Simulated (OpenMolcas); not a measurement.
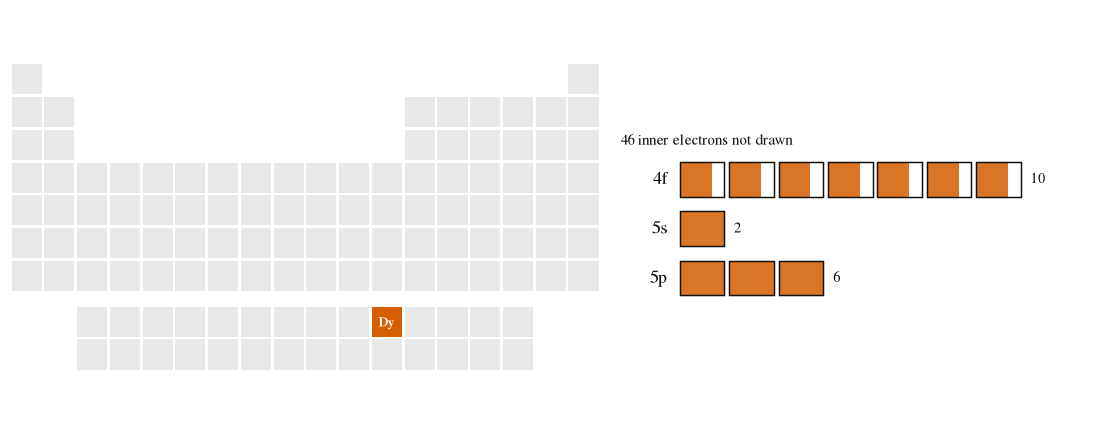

Left, the place of dysprosium in the periodic table; right, the outer shells of the leading configuration of the lowest level: a box for each of the 2l + 1 orbitals, shaded by the share of the shell that is filled, with the electron count at the right.

## Dy²⁺: multiconfigurational calculation (part 1 of 2)

System: Dy²⁺, among 6 point charges of −0.5 e at 2.31 Å, trigonal prism (D3h), axial distortion 0.91, whose field is part of the energies.
Method: state-averaged CASSCF, active space 10 electrons in the shell 4f, basis ANO-RCC-VTZP, DKH2 scalar Hamiltonian, spin-orbit coupling by RASSI with atomic mean-field integrals (OpenMolcas).

Input:
```
&GATEWAY
Coord
1

Dy 0.0 0.0 0.0
Basis=ANO-RCC-VTZP
Group=NoSym
NoMove
AngMom=0.0 0.0 0.0
AMFI
XField
6 Angstrom 0
1.624297 0.000000 1.642486 -0.500000
-0.812149 1.406683 1.642486 -0.500000
-0.812149 -1.406683 1.642486 -0.500000
1.624297 0.000000 -1.642486 -0.500000
-0.812149 1.406683 -1.642486 -0.500000
-0.812149 -1.406683 -1.642486 -0.500000
&SEWARD
&RASSCF
FileOrb=start.orb
Symmetry=1
Spin=5
nActEl=10 0 0
Inactive=27
Ras2=7
CIRoot=35 35 1
SDav=35
CIMx=300
Iter=120 100
PrWF=0.3
OrbListing=Nothing
MaxOrb=0
>>> COPY $Project.JobIph JOB001
&RASSCF
FileOrb=start.orb
Symmetry=1
Spin=3
nActEl=10 0 0
Inactive=27
Ras2=7
CIRoot=162 162 1
SDav=210
CIMx=300
Iter=120 100
PrWF=0.3
OrbListing=Nothing
MaxOrb=0
CIOnly
>>> COPY $Project.JobIph JOB002
&RASSCF
FileOrb=start.orb
Symmetry=1
Spin=1
nActEl=10 0 0
Inactive=27
Ras2=7
CIRoot=162 162 1
SDav=196
CIMx=300
Iter=120 100
PrWF=0.3
OrbListing=Nothing
MaxOrb=0
CIOnly
>>> COPY $Project.JobIph JOB003
&RASSI
NrOfJobIphs=3 32 106 31
1 2 3 4 5 6 7 8 9 10 11 12 13 14 15 16 17 18 19 20 21 22 23 24 25 26 27
28 29 30 31 32
1 2 3 4 5 6 7 8 9 10 11 12 13 14 15 16 17 18 19 20 21 22 23 24 25 26 27
28 29 30 31 32 33 34 35 36 37 38 39 40 41 42 43 44 45 46 47 48 49 50 51
52 53 54 55 56 57 58 59 60 61 62 63 64 65 66 67 68 69 70 71 72 73 74 75
76 77 78 79 80 81 82 83 84 85 86 87 88 89 90 91 92 93 94 95 96 97 98 99
100 101 102 103 104 105 106
1 2 3 4 5 6 7 8 9 10 11 12 13 14 15 16 17 18 19 20 21 22 23 24 25 26 27
28 29 30 31
IphNames
JOB001
JOB002
JOB003
EJob
SpinOrbit
DIPRint=1.0
SOCoupling=1000.0
Subsets=2
Property=9
'ANGMOM' 1 'ANGMOM' 2 'ANGMOM' 3 'MLTPL  1' 1 'MLTPL  1' 2 'MLTPL  1' 3
'AMFI' 1 'AMFI' 2 'AMFI' 3
SOProperty=3
'ANGMOM' 1 'ANGMOM' 2 'ANGMOM' 3
```

The file start.orb holds starting orbitals from an earlier step. A driver script formed the levels outside the program, from RASSI's spin-orbit matrix and the active-space energies, averaged over the components of each term or state.

Run as:
```bash
OMP_NUM_THREADS=1 MOLCAS_MEM=2252 MOLCAS_PROJECT=a pymolcas a.inp > a.log  # once for each step of the input, in one work folder
```

The program's output (extracts):
```
--- SEWARD ---
Basis set label: DY.ANO-RCC...8S7P5D3F2G1H.

      Electronic valence basis set:
      ------------------
      Associated Effective Charge  66.000000 au
      Associated Actual Charge     66.000000 au
      Nuclear Model: Point charge

      Shell  nPrim  nBasis  Cartesian Spherical Contaminant
         s      25       8        X
         p      22       7        X
         d      15       5                 X
         f      11       3                 X
         g       4       2                 X
         h       2       1                 X
                  Relativistic Douglas-Kroll-Hess integrals:
                    - DKH order of Hamiltonian: 2
                    - DKH order of Properties : 0
                  Atomic mean-field integrals
--- RASSCF ---
Wave function specifications:
      -----------------------------

      Number of closed shell electrons          54
      Number of electrons in active shells      10
      Max number of holes in RAS1 space          0
      Max nr of electrons in RAS3 space          0
      Number of inactive orbitals               27
      Number of active orbitals                  7
      Number of secondary orbitals              70
      Spin quantum number                      2.0
      State symmetry                             1
Orbital specifications:
      -----------------------

      Symmetry species                           1
                                                 a
      Frozen orbitals                            0
      Inactive orbitals                         27
      Active orbitals                            7
      RAS1 orbitals                              0
      RAS2 orbitals                              7
      RAS3 orbitals                              0
      Secondary orbitals                        70
      Deleted orbitals                           0
      Number of basis functions                104
      Number of CSFs                            35
      Number of root(s) required                35
      Iter CI   SX   CI       RASSCF       Energy    max ROT     max BLB   max BLB  Level Ln srch  Step   QN
          iter iter root      energy       change     param      element    value   shift minimum  type update
 Nr of preliminary CI iterations:   1
      Total energies have been shifted. Add               -12000.00 au
        1   1   14    0  -147.05704178    0.00E+00   3.32E-02   28  62 1 -1.15E-01*  0.40   0.00    SX    NO
        2   1   13    0  -147.05823743   -1.20E-03* -3.10E-02   32  66 1  1.18E-01*  0.19   0.00    SX    NO
        3   1   13    0  -147.04976962    8.47E-03*  3.79E-02   28  62 1 -1.48E-01*  0.43   0.00    SX    NO
        4   1   13    0  -147.04352618    6.24E-03*  4.42E-02   28  62 1  1.66E-01*  0.15   0.00    SX    NO
        5   1   13    0  -147.02658337    1.69E-02*  2.92E-02   28  62 1 -2.02E-01*  0.49   0.44    SX   YES
        6   1   12    0  -147.07307491   -4.65E-02*  4.91E-03   28  62 1  4.02E-02*  0.26   0.83    QN   YES
        7   1   11    0  -147.07504675   -1.97E-03* -7.72E-04   34  68 1 -4.42E-03*  0.30   0.92    QN   YES
        8   1    9    0  -147.07507229   -2.55E-05* -4.46E-04   33  50 1  4.31E-04*  0.30   1.06    QN   YES
        9   1    8    0  -147.07507340   -1.11E-06* -3.82E-04   33  50 1  2.82E-04*  0.30   1.86    LS   YES
       10   1    9    0  -147.07507370   -3.01E-07*  2.37E-04   28  62 1  3.58E-04*  0.30   1.00    QN   YES
       11   1    8    0  -147.07507396   -2.65E-07*  1.49E-04   28  62 1  1.12E-04*  0.30   1.63    LS   YES
       12   1    8    0  -147.07507401   -4.63E-08*  4.76E-05   18  46 1  1.04E-04*  0.30   1.00    QN   YES
       13   1    7    0  -147.07507403   -2.24E-08* -3.56E-05   25  41 1  2.63E-05   0.30   1.57    QN   YES
       14   1    6    0  -147.07507404   -5.81E-09   1.59E-05   24  37 1  1.28E-05   0.30   1.21    QN   YES
      Convergence after 14 iterations
       15   1    6    0  -147.07507404   -9.97E-10   1.59E-05   27  43 1 -8.90E-06   0.30   1.21    QN   YES
      Natural orbitals and occupation numbers for root  1
      sym 1:   1.500431   1.500000   1.500000   1.000001   1.499999   1.500000   1.499568
      Natural orbitals and occupation numbers for root  2
      sym 1:   1.500048   1.500000   1.500000   1.000000   1.500000   1.500000   1.499952
      Natural orbitals and occupation numbers for root  3
      sym 1:   1.500914   1.499086   1.000000   1.999999   1.000001   1.500915   1.499085
::    RASSCF root number  1 Total energy: -12147.15033080
::    RASSCF root number  2 Total energy: -12147.15033080
::    RASSCF root number  3 Total energy: -12147.15019839
::    RASSCF root number  4 Total energy: -12147.15019839
::    RASSCF root number  5 Total energy: -12147.14976207
::    RASSCF root number  6 Total energy: -12147.14976207
::    RASSCF root number  7 Total energy: -12147.14933954
::    RASSCF root number  8 Total energy: -12147.14933291
::    RASSCF root number  9 Total energy: -12147.14903652
::    RASSCF root number 10 Total energy: -12147.14903652
::    RASSCF root number 11 Total energy: -12147.14887243
::    RASSCF root number 12 Total energy: -12147.14887243
::    RASSCF root number 13 Total energy: -12147.14882172
::    RASSCF root number 14 Total energy: -12147.07608144
::    RASSCF root number 15 Total energy: -12147.07604276
::    RASSCF root number 16 Total energy: -12147.07604276
::    RASSCF root number 17 Total energy: -12147.07542826
::    RASSCF root number 18 Total energy: -12147.07542826
::    RASSCF root number 19 Total energy: -12147.07514966
::    RASSCF root number 20 Total energy: -12147.07362935
::    RASSCF root number 21 Total energy: -12147.07362592
::    RASSCF root number 22 Total energy: -12147.03311236
::    RASSCF root number 23 Total energy: -12147.03281978
::    RASSCF root number 24 Total energy: -12147.03281978
::    RASSCF root number 25 Total energy: -12147.03254943
::    RASSCF root number 26 Total energy: -12147.03254943
::    RASSCF root number 27 Total energy: -12147.03222394
::    RASSCF root number 28 Total energy: -12147.03222394
::    RASSCF root number 29 Total energy: -12147.03197788
::    RASSCF root number 30 Total energy: -12147.03197572
--- RASSCF ---
Wave function specifications:
      -----------------------------

      Number of closed shell electrons          54
      Number of electrons in active shells      10
      Max number of holes in RAS1 space          0
      Max nr of electrons in RAS3 space          0
      Number of inactive orbitals               27
      Number of active orbitals                  7
      Number of secondary orbitals              70
      Spin quantum number                      1.0
      State symmetry                             1
Orbital specifications:
      -----------------------

      Symmetry species                           1
                                                 a
      Frozen orbitals                            0
      Inactive orbitals                         27
      Active orbitals                            7
      RAS1 orbitals                              0
      RAS2 orbitals                              7
      RAS3 orbitals                              0
      Secondary orbitals                        70
      Deleted orbitals                           0
      Number of basis functions                104
      Number of CSFs                           210
      Number of root(s) required               162
      Iter CI   SX   CI       RASSCF       Energy    max ROT     max BLB   max BLB  Level Ln srch  Step   QN
          iter iter root      energy       change     param      element    value   shift minimum  type update
 Nr of preliminary CI iterations:   1
        1   1    0    0-12146.97442122    0.00E+00   0.00E+00   29  63 1 -9.12E-03*  0.00   0.00    SX    NO
      Natural orbitals and occupation numbers for root  1
      sym 1:   1.458741   1.424023   1.394986   1.442472   1.394986   1.424023   1.460768
      Natural orbitals and occupation numbers for root  2
      sym 1:   1.457286   1.424106   1.395820   1.453972   1.406998   1.401569   1.460248
      Natural orbitals and occupation numbers for root  3
      sym 1:   1.457412   1.423212   1.406864   1.402090   1.395926   1.454344   1.460151
::    RASSCF root number  1 Total energy: -12147.06143027
::    RASSCF root number  2 Total energy: -12147.06142564
::    RASSCF root number  3 Total energy: -12147.06142564
::    RASSCF root number  4 Total energy: -12147.06141188
::    RASSCF root number  5 Total energy: -12147.06141188
::    RASSCF root number  6 Total energy: -12147.06139100
::    RASSCF root number  7 Total energy: -12147.06138573
::    RASSCF root number  8 Total energy: -12147.06135220
::    RASSCF root number  9 Total energy: -12147.06135220
::    RASSCF root number 10 Total energy: -12147.06129442
::    RASSCF root number 11 Total energy: -12147.06129442
::    RASSCF root number 12 Total energy: -12147.06119195
::    RASSCF root number 13 Total energy: -12147.06119190
::    RASSCF root number 14 Total energy: -12147.06100024
::    RASSCF root number 15 Total energy: -12147.06100024
::    RASSCF root number 16 Total energy: -12147.03762295
::    RASSCF root number 17 Total energy: -12147.03762295
::    RASSCF root number 18 Total energy: -12147.03728596
::    RASSCF root number 19 Total energy: -12147.03728596
::    RASSCF root number 20 Total energy: -12147.03680579
::    RASSCF root number 21 Total energy: -12147.03680558
::    RASSCF root number 22 Total energy: -12147.03634342
::    RASSCF root number 23 Total energy: -12147.03634342
::    RASSCF root number 24 Total energy: -12147.03599137
::    RASSCF root number 25 Total energy: -12147.03599137
::    RASSCF root number 26 Total energy: -12147.03585424
::    RASSCF root number 27 Total energy: -12147.02769062
::    RASSCF root number 28 Total energy: -12147.02769062
::    RASSCF root number 29 Total energy: -12147.02734591
::    RASSCF root number 30 Total energy: -12147.02734454
--- RASSCF ---
Wave function specifications:
      -----------------------------

      Number of closed shell electrons          54
      Number of electrons in active shells      10
      Max number of holes in RAS1 space          0
      Max nr of electrons in RAS3 space          0
      Number of inactive orbitals               27
      Number of active orbitals                  7
      Number of secondary orbitals              70
      Spin quantum number                      0.0
      State symmetry                             1
Orbital specifications:
      -----------------------

      Symmetry species                           1
                                                 a
      Frozen orbitals                            0
      Inactive orbitals                         27
      Active orbitals                            7
      RAS1 orbitals                              0
      RAS2 orbitals                              7
      RAS3 orbitals                              0
      Secondary orbitals                        70
      Deleted orbitals                           0
      Number of basis functions                104
      Number of CSFs                           196
      Number of root(s) required               162
      Iter CI   SX   CI       RASSCF       Energy    max ROT     max BLB   max BLB  Level Ln srch  Step   QN
          iter iter root      energy       change     param      element    value   shift minimum  type update
 Nr of preliminary CI iterations:   1
        1   1    0    0-12146.89968110    0.00E+00   0.00E+00   29  63 1 -1.58E-02*  0.00   0.00    SX    NO
      Natural orbitals and occupation numbers for root  1
      sym 1:   1.586998   1.313576   1.580296   1.043446   1.580294   1.313576   1.581813
      Natural orbitals and occupation numbers for root  2
      sym 1:   1.599968   1.343352   1.783653   1.106967   1.264036   1.369722   1.532302
      Natural orbitals and occupation numbers for root  3
      sym 1:   1.605501   1.344798   1.783177   1.106829   1.265117   1.368415   1.526164
::    RASSCF root number  1 Total energy: -12147.00832335
::    RASSCF root number  2 Total energy: -12147.00828322
::    RASSCF root number  3 Total energy: -12147.00828322
::    RASSCF root number  4 Total energy: -12147.00816034
::    RASSCF root number  5 Total energy: -12147.00816034
::    RASSCF root number  6 Total energy: -12147.00795367
::    RASSCF root number  7 Total energy: -12147.00794292
::    RASSCF root number  8 Total energy: -12147.00764059
::    RASSCF root number  9 Total energy: -12147.00764059
::    RASSCF root number 10 Total energy: -12147.00723632
::    RASSCF root number 11 Total energy: -12147.00723632
::    RASSCF root number 12 Total energy: -12147.00674917
::    RASSCF root number 13 Total energy: -12147.00674914
::    RASSCF root number 14 Total energy: -12147.00622251
::    RASSCF root number 15 Total energy: -12147.00622251
::    RASSCF root number 16 Total energy: -12147.00575758
::    RASSCF root number 17 Total energy: -12147.00575758
::    RASSCF root number 18 Total energy: -12146.99139940
::    RASSCF root number 19 Total energy: -12146.99139940
::    RASSCF root number 20 Total energy: -12146.99126284
::    RASSCF root number 21 Total energy: -12146.99090245
::    RASSCF root number 22 Total energy: -12146.99090245
::    RASSCF root number 23 Total energy: -12146.98011835
::    RASSCF root number 24 Total energy: -12146.98011835
::    RASSCF root number 25 Total energy: -12146.97947267
::    RASSCF root number 26 Total energy: -12146.97947098
::    RASSCF root number 27 Total energy: -12146.97853999
::    RASSCF root number 28 Total energy: -12146.97853999
::    RASSCF root number 29 Total energy: -12146.97775622
::    RASSCF root number 30 Total energy: -12146.97775622
```

(Continued in part 2.) Outcome of the run: converged.

Timing: the OpenMolcas run behind this took 91 s (wall time) on one thread of Arm Neoverse V1. The host was shared with other jobs, which can slow a run.
